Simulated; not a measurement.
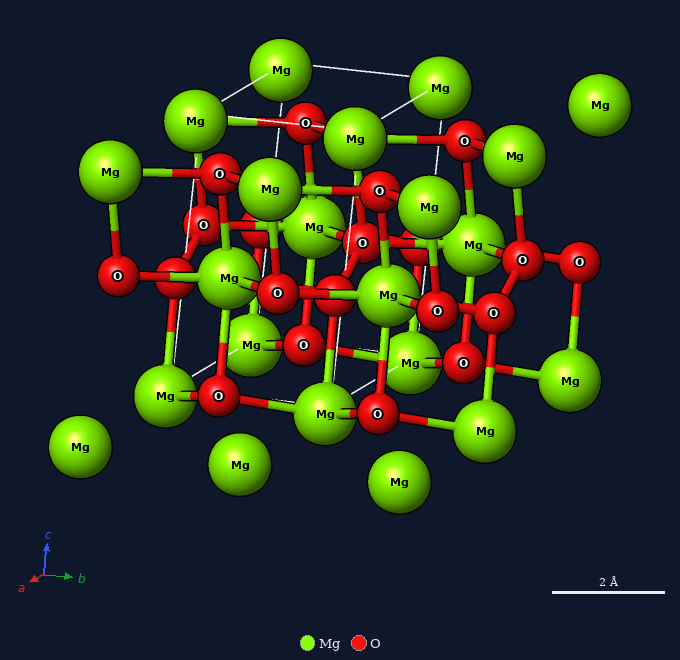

The input geometry (ball-and-stick view of the cell of the calculation, set on other vectors, repeated 2 × 2 × 1, seen slightly off an axis). Near neighbours in the crystal (not all of them lie inside the picture): Mg has 6 O at 2.02 to 2.13 Å; O has 3 Mg at 2.02 to 2.13 Å and 1 O at 1.45 Å.

**Run report: MgO2, single-point calculation**

System: MgO2 (P2₁/m, 6 atoms in the cell).
Method: DFT LDA, scalar-relativistic, plane waves, PAW, PAW set soft_1, no spin polarisation.

The structure derives from a Materials Project entry. Figures and captions count atoms from 1; the log counts them from 0 in places.

**Log**
```
Warning: [file] the record states the generating functional pbe (its physics header spells it `PBE`), which answers neither for hamiltonian.xc's functional nor for the lda family's — results may be inconsistent (PPs are generated against a specific XC)
Warning: [file] the record states the generating functional pbe (its physics header spells it `PBE`), which answers neither for hamiltonian.xc's functional nor for the lda family's — results may be inconsistent (PPs are generated against a specific XC)
Engine: dft, aarch64-unknown-linux-gnu
Pseudopotentials: kind: paw
Pseudopotential: Mg, paw, valence charge 10, recommended cutoff 420 eV (normal), [file]
Pseudopotential: O, paw, valence charge 6, recommended cutoff 420 eV (normal), [file]
Functional definition: SPW92
  exchange = slater_x
  correlation = pw_c
Crystal: 6 atoms, lattice volume = 57.630 Å³
Basis set: ecut = 520 eV, 1545 PW (Γ)
Bands: 28, of which v1, the nominal top of the filled ones, is band 22 counted from 1 (21 counted from 0)
Symmetry: 4 space group operations
Space group: P21/m (ITA 11), of the structure as read, at distance tolerance 3.9e-5 Å
k-points: 100 of 288
Non-local potential: Mg, projectors of the file, l = 0: 3, l = 1: 2, l = 2: 1
Non-local potential: O, projectors of the file, l = 0: 2, l = 1: 2, l = 2: 1
PAW form: soft (Blöchl's): semilocal exchange-correlation on the pseudo side does not see the compensation charge
PAW frozen core: Mg, regenerated for the run's functional, and the local potential with it (the file was generated under x = pbe(κ = 0.804, μ = 0.2195149727645171), c = pbe(β = 0.06672455060314922))
PAW frozen core: O, regenerated for the run's functional, and the local potential with it (the file was generated under x = pbe(κ = 0.804, μ = 0.2195149727645171), c = pbe(β = 0.06672455060314922))
PAW one-centre angular grid: Mg, 110 points (default); XC on 64 Gauss nodes
PAW one-centre angular grid: O, 110 points (default); XC on 64 Gauss nodes
Initial density: superposition of atomic densities (chi_scale 0.1, normalization cell, long waves kept (reshape's long-wave potential 0.04 eV rms))
Initial wavefunctions: pseudopotential atomic-orbital guess
Functional: x = slater, c = lda
SCF iter   1: F=—  HF=-6026.947661 eV  |F-HF|=—  |Δ(HF+E_count)|=         —  Δρ=1.39e-1  dr2=7.19e0  ethr=3.10e-3  ⟨swp⟩=6.1  Hψ=13491  notcnv=0
preconditioner: auto → none  [insulator: Δε(μ)=3.006 eV  Ē_g=15.257 eV  σ=0.050 eV  W_gap=1.00  n_scr=14 (ndim 8)  ℏωp=25.9 eV  f_vac=0.000  D(μ)=0.00/eV (n_scr^D=0)  ε∞_Penn≈3.9]
SCF iter   2: F=—  HF=-6024.135636 eV  |F-HF|=—  |Δ(HF+E_count)|=    2.81e0  Δρ=5.40e-2  dr2=6.47e-1  ethr=3.10e-3  ⟨swp⟩=3.3  Hψ=6456  notcnv=0  defer=186
SCF iter   3: F=—  HF=-6023.943817 eV  |F-HF|=—  |Δ(HF+E_count)|=   1.92e-1  Δρ=1.28e-2  dr2=3.33e-2  ethr=1.47e-3  ⟨swp⟩=3.1  Hψ=4850  notcnv=0  defer=186
SCF iter   4: F=—  HF=-6023.940699 eV  |F-HF|=—  |Δ(HF+E_count)|=   3.12e-3  Δρ=1.22e-3  dr2=4.90e-4  ethr=7.56e-5  ⟨swp⟩=2.0  Hψ=6074  notcnv=0  defer=186
SCF iter   5: F=—  HF=-6023.940862 eV  |F-HF|=—  |Δ(HF+E_count)|=   1.63e-4  Δρ=2.80e-4  dr2=2.04e-5  ethr=1.11e-6  ⟨swp⟩=2.0  Hψ=3751  notcnv=0  defer=186
SCF iter   6: F=—  HF=-6023.940880 eV  |F-HF|=—  |Δ(HF+E_count)|=   1.78e-5  Δρ=6.94e-5  dr2=2.78e-6  ethr=4.63e-8  ⟨swp⟩=2.0  Hψ=4274  notcnv=0  defer=186
SCF iter   7: F=-6023.940880 eV  HF=-6023.940880 eV  |F-HF|=7.99e-10  |Δ(HF+E_count)|=   6.04e-8  Δρ=8.22e-6  dr2=2.61e-8  ethr=2.27e-10  ⟨swp⟩=13.5  Hψ=22426  notcnv=0
SCF 1 converged in 7 iterations: F = -6023.940880 eV  dr2 = 2.61e-8
  greatest PAW one-centre occupation: 1.000 electrons in one spin orbital (limit 2), on the Mg atom at site 1 (counted from 0), in its partial waves of l = 1
```

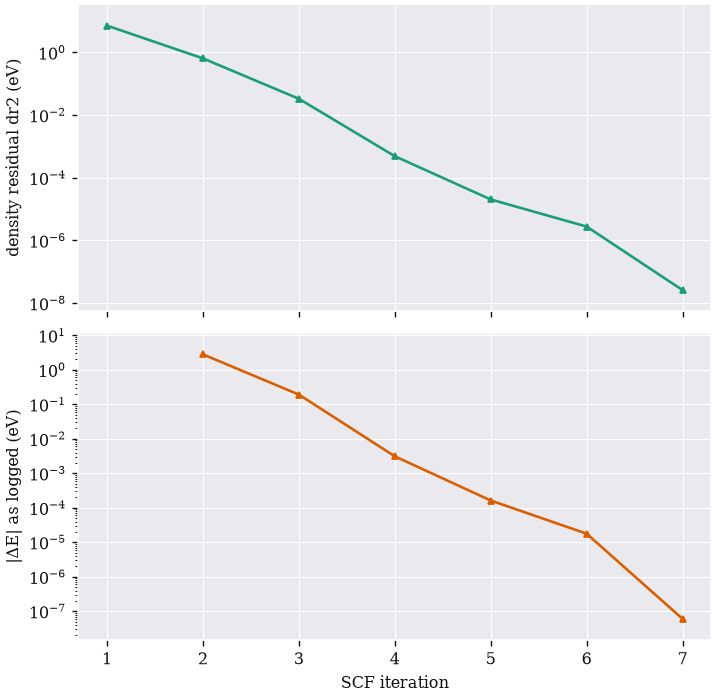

Convergence of the self-consistent field: density residual dr2 and size of the energy change against the SCF iteration. The residual falls at every step.

```
SCF converged after 7 iterations
Free energy (F): -6023.940880 eV
Harris-Foulkes:  -6023.940880 eV  (|F-HF|=7.99e-10)
Internal energy: -6023.940880 eV  (E = F + TS)
E sigma→0 (E₀):  -6023.940880 eV
Fermi energy:    8.424806 eV
--- Per-component energies (eV) ---
  E_band       = -682.714052
  E_kinetic    = 815.361775
  E_local      = -4318.211895  (includes V_loc(G=0)·N_el)
  E_nonlocal   = 609.548314
  E_hartree    = 1452.253998
  E_xc         = -335.506186
  E_vxc        = -432.133837  (∫ρ·V_xc dr)
  E_paw        = -1164.174271  (= ΣΔE_a)
  E_vpaw       = -261.788376  (= ΣTr[D̂ρ^β])
  E_aug_tail   = 0.000775  (compensation charges beyond the density's cutoff)
  E_ewald      = -3083.902034
  E_core_change = 0.688645  (= ΣΔE_core)
  E_smearing   = -0.000000  (= −TS)
  E_closure    = 0.000000  (closes the sum)
  Σ components = -6023.940880   (vs F -6023.940880, Δ=0.00e0)
--- Forces (eV/Å), atoms counted from 1 ---
  atom   1  Mg     0.21389639     0.12349314     1.11020411
  atom   2  Mg    -0.21389639    -0.12349314    -1.11020411
  atom   3  O      0.32177365     0.18577610     0.10114788
  atom   4  O     -0.33245361    -0.19194218    -0.47469112
  atom   5  O      0.33245361     0.19194218     0.47469112
  atom   6  O     -0.32177365    -0.18577610    -0.10114788
  max |Σ_I F_I| component: 2.78e-17 eV/Å
--- Stress (GPa, compression-positive) ---
       -1.998872      -1.812400      -1.596652
       -1.812400       0.093907      -0.921827
       -1.596651      -0.921827       0.329567
  P = ⅓ Tr σ = -0.5251 GPa (-5.251 kbar)
--- Band table (eV; the first three rows and the last of 100) ---
  k-point 0: bands = ["-65.6502", "-65.6466", "-33.1223", "-33.1069", "-33.0856", "-33.0770", "-33.0665", "-33.0596", "-14.7858", "-14.0465", "-7.9288", "-7.1704", "-1.2349", "0.5636", "1.0483", "2.3373", "3.4324", "3.4513", "4.8404", "6.2301", "6.2765", "6.9406", "10.9004", "11.3950", "12.2203", "14.6696", "17.7933", "19.4556"]
  k-point 1: bands = ["-65.6500", "-65.6468", "-33.1209", "-33.1076", "-33.0843", "-33.0763", "-33.0672", "-33.0618", "-14.7368", "-14.0954", "-7.9057", "-7.2227", "-1.1183", "0.3564", "1.2897", "2.3969", "3.2654", "3.3411", "4.8766", "6.1486", "6.3108", "6.9328", "10.9802", "11.4752", "12.4137", "14.7552", "17.5603", "19.1041"]
  k-point 2: bands = ["-65.6493", "-65.6474", "-33.1175", "-33.1096", "-33.0806", "-33.0745", "-33.0690", "-33.0675", "-14.6032", "-14.2290", "-7.8436", "-7.3423", "-0.8129", "0.0100", "1.7200", "2.5657", "2.8101", "3.1119", "4.9817", "5.9575", "6.3783", "6.9157", "11.1531", "11.5675", "12.9780", "14.7645", "17.3223", "18.4921"]
  k-point 99: bands = ["-65.6465", "-65.6465", "-33.1144", "-33.1144", "-33.1014", "-33.1014", "-33.0709", "-33.0709", "-14.0400", "-14.0400", "-8.0179", "-8.0179", "0.4381", "0.4381", "1.5786", "1.5786", "2.1061", "2.1061", "4.9469", "4.9469", "6.4641", "6.4641", "11.0485", "11.0485", "15.2869", "15.2869", "18.1518", "18.1518"]
```

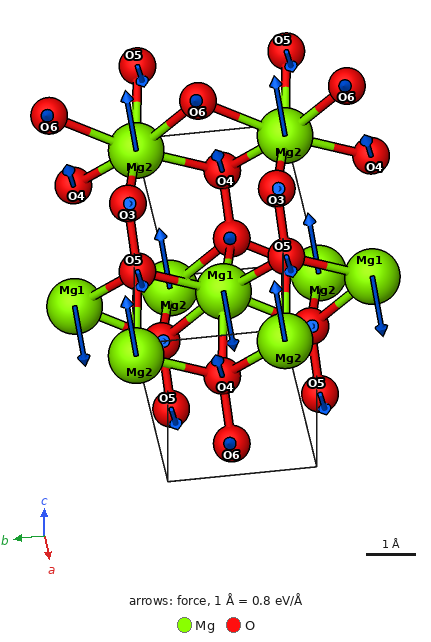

Forces on the atoms as blue arrows (ball-and-stick view of the cell of the calculation, set on other vectors, seen at an oblique angle; bonded neighbours outside the cell are drawn too; atoms are numbered from 1 in the order of the input). The largest act on Mg1, Mg2 (1.14 eV/Å); O4, O5 (0.61 eV/Å); O3, O6 (0.39 eV/Å). The geometry is not a stationary point of this energy.

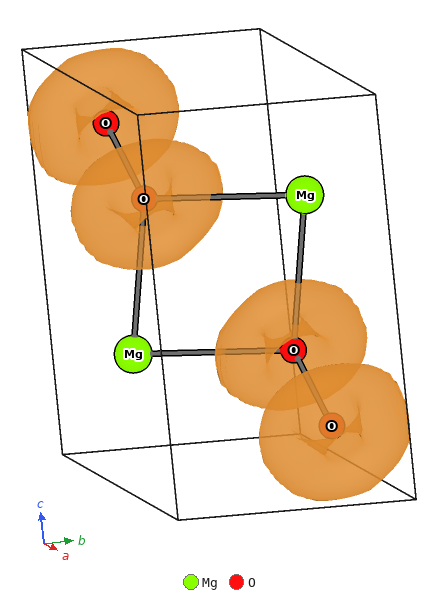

Isosurface of the electron localisation function at 0.75 (orange), seen slightly off an axis. Core shells and regions of very low density are left out. Sticks mark near contacts. The outline is the cell set on symmetry axes. Mg–O (2.02 Å): the ELF is about 0.40 at the midpoint. In a PAW calculation such maps are meaningful between the atoms, not at the nuclei.

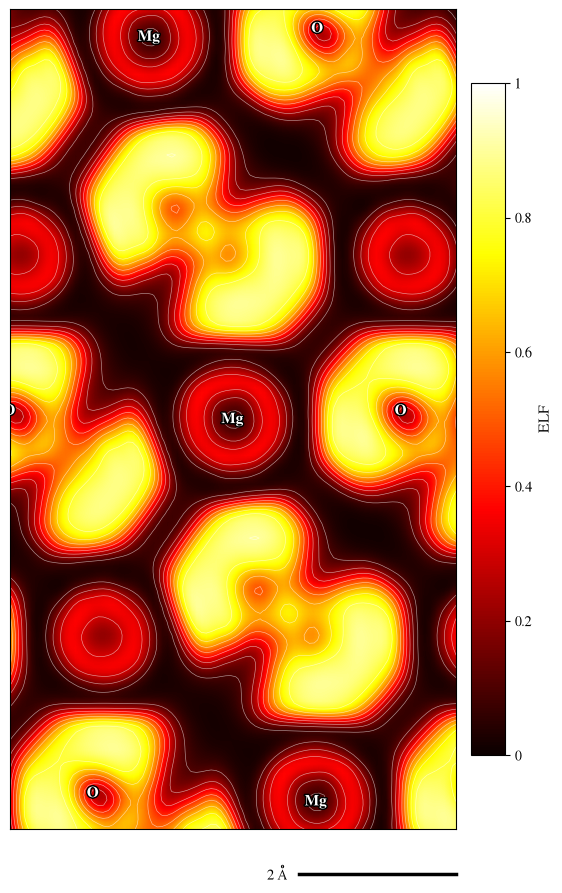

Electron localisation function on the (110) plane of the conventional cell. The section cuts through Mg and O sites.

The run was set up as follows.

**Input file**
```yaml
crystal:
  lattice:
    - [-1.55815641, 2.6988060683, 0.0]
    - [1.55815641, 0.8996020228, 3.4261513666]
    - [3.1163128201, 1.7992040456, -3.4261513666]
  atoms:
    - { symbol: Mg, position: [0.5, 0.4405800022, 0.5159748473] }
    - { symbol: Mg, position: [0.0, 0.0594199978, -0.0159748473] }
    - { symbol: O, position: [0.0, 0.8140880765, 0.5609507984] }
    - { symbol: O, position: [0.5, 0.4036450461, 0.0801826402] }
    - { symbol: O, position: [0.0, 0.0963549539, 0.4198173598] }
    - { symbol: O, position: [0.5, 0.6859119235, 0.9390492016] }
basis:
  ecutwfc: 520.0
kpoints:
  mp_grid: { grid: [8, 6, 6] }
hamiltonian:
  xc: lda
  pseudopotentials: { kind: paw, paw: { folder: soft_1 } }
scf:
  occupations: { method: gaussian, width: 0.05 }
output:
  forces: true
  stress: true
  eigenvalues: true
  write_density: true
  write_potential: true
  elf: true
  volumetric_format: npy
```

Command:
```bash
dft run input.yaml --threads 2 --pin off --max-ram 4096MiB --backend cpu --events-out ev --progress --plain --runs-dir out
```

**Key numbers**

```csv
quantity,value
outcome,converged
space group (tolerance 0.01 Å),P2₁/m (11)
electrons treated,44
free energy,−6023.9409 eV
Fermi energy,8.425 eV
gap on the k-point mesh,2.54 eV
pressure,−0.53 GPa
largest force (length of the vector),1.137 eV/Å
hardware,"2 threads of Arm Neoverse N1, 98 GiB of memory available, shared host"
wall time,14 s (CPU time 27 s)
peak memory,0.42 GiB
```

**Remarks**

The program warns: the PAW datasets were made with another functional.
